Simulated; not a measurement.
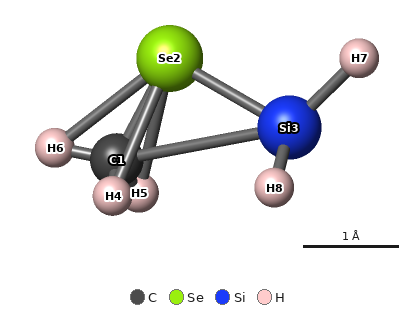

The input geometry (ball-and-stick view, seen at a tilt; atoms are numbered from 1 in the order of the input). Bond lengths as drawn: C–H 0.63 to 0.70 Å, C–Se 1.23 Å, C–Si 2.06 Å, H–Se 1.59 to 1.63 Å, H–Si 0.93 to 1.08 Å and Se–Si 1.59 Å.

**Run report: CH5SeSi, single-point calculation**

System: CH5SeSi, multiplicity 2.
Method: UKS PBE0-DH/def2-SVPD.

Some settings of this run were made unusual or wrong on purpose. The geometry was changed on purpose from one at this level: PBE0-D4/def2-TZVP. Figures and captions count atoms from 1; the log counts them from 0 in places.

### Input
```yaml
crystal:
  periodic: [false, false, false]
  atoms:
    - {symbol: C, position_ang: [-0.521329, 0.692846, -0.251889]}
    - {symbol: Se, position_ang: [0.473599, 0.620576, 0.474757]}
    - {symbol: Si, position_ang: [0.764644, -0.888079, 0.060742]}
    - {symbol: H, position_ang: [-0.952441, 0.171295, -0.090256]}
    - {symbol: H, position_ang: [-0.430939, 0.720535, -0.873203]}
    - {symbol: H, position_ang: [-0.878444, 1.245012, -0.074014]}
    - {symbol: H, position_ang: [1.667686, -1.236692, 0.536373]}
    - {symbol: H, position_ang: [0.070225, -1.494897, 0.138688]}
basis:
  gaussian: {orbitals: def2-SVPD, fitting: {mean_field: cc-pVTZ-jkfit}}
magnetization: {spin_polarized: true, initial_magnetization: 1}
hamiltonian: {xc: {name: PBE0-DH}}
output: {forces: true}
```

Command:
```bash
dft run in.yaml --threads 4 --pin off --events-out ev --progress --plain --max-ram 10444MiB
```

### What the program printed
```
Functional definition: PBE0-DH
  name "PBE0-DH"
  cite "Brémond & Adamo, J. Chem. Phys. 135, 024106 (2011) doi:10.1063/1.3604569"
  cite "Perdew, Burke & Ernzerhof, Phys. Rev. Lett. 77, 3865 (1996) doi:10.1103/PhysRevLett.77.3865"
  parameter a = 1/2
  parameter c = 1/8
  exchange = (1 - a)*pbe_x + a*exact_x
  correlation = (1 - c)*pbe_c + c*(mp2_os + mp2_ss)
557 factors; integrals over basis functions are off by at most 1.2e-1 eV
mean field evaluation 1: about -74245.8181 eV, gradient 5.0e1 eV
mean field evaluation 2: about -74245.8220 eV, gradient 5.0e1 eV
mean field evaluation 4: about -74254.6335 eV, gradient 4.0e0 eV
mean field evaluation 8: about -74254.7177 eV, gradient 1.0e-1 eV
mean field evaluation 16: about -74254.7180 eV, gradient 5.0e-5 eV
mean field -74254.71803714 eV, -2728.8105562093 hartree, gradient 4.9e-6 eV, S^2 0.756766; 0 other end points of the search recorded, 0 dependent functions left out
15 core orbitals not correlated: weight in the atoms' cores, before any rotation towards them, 0.999 or more for the frozen orbitals, at most 0.000 for the correlated occupied ones
reference -74254.71806961 eV, -2728.8105574024 hartree; 15, 14 occupied and 95, 96 virtual orbitals, 557 factors
second order -16.51789060 eV of doubles, -0.00000000 eV of singles
the calculation of the forces begins
Total energy: -74256.78280593 eV, -2728.8864350628 hartree
Atom 0 at    -0.521329     0.692846    -0.251889 Å, force   -20.822693    -1.577155     3.134953 eV/Å
Atom 1 at     0.473599     0.620576     0.474757 Å, force    59.303071    34.646516    57.810294 eV/Å
Atom 2 at     0.764644    -0.888079     0.060742 Å, force    26.186013    -8.857604   -21.063423 eV/Å
Atom 3 at    -0.952441     0.171295    -0.090256 Å, force   -30.898980   -34.744005     8.655491 eV/Å
Atom 4 at    -0.430939     0.720535    -0.873203 Å, force     9.344313     3.099216   -71.640261 eV/Å
Atom 5 at    -0.878444     1.245012    -0.074014 Å, force   -28.530295    41.726198    11.553447 eV/Å
Atom 6 at     1.667686    -1.236692     0.536373 Å, force    16.753270    -7.504801     8.414665 eV/Å
Atom 7 at     0.070225    -1.494897     0.138688 Å, force   -31.334699   -26.788365     3.134834 eV/Å
Dipole moment:    -0.563193     0.231457    -0.103419 e Å
```

### What the run reported

```json
{"quantity": "outcome", "value": "converged"}
{"quantity": "total energy", "value": "−74256.7828 eV"}
{"quantity": "mean-field energy", "value": "−74254.7181 eV"}
{"quantity": "⟨S²⟩", "value": "0.757"}
{"quantity": "SCF solution under orbital rotations", "value": "stable"}
{"quantity": "largest force (length of the vector)", "value": "89.773 eV/Å"}
{"quantity": "dipole moment", "value": "2.97 D"}
{"quantity": "hardware", "value": "4 threads of Arm Neoverse V1, 23 GiB of memory available, shared host"}
{"quantity": "wall time", "value": "7.5 s (CPU time 29 s)"}
{"quantity": "peak memory", "value": "0.38 GiB"}
```

### What went wrong

The input was spoiled on purpose: squeeze. The run converged all the same; its numbers are those of the faulty input and shouldn't be used.
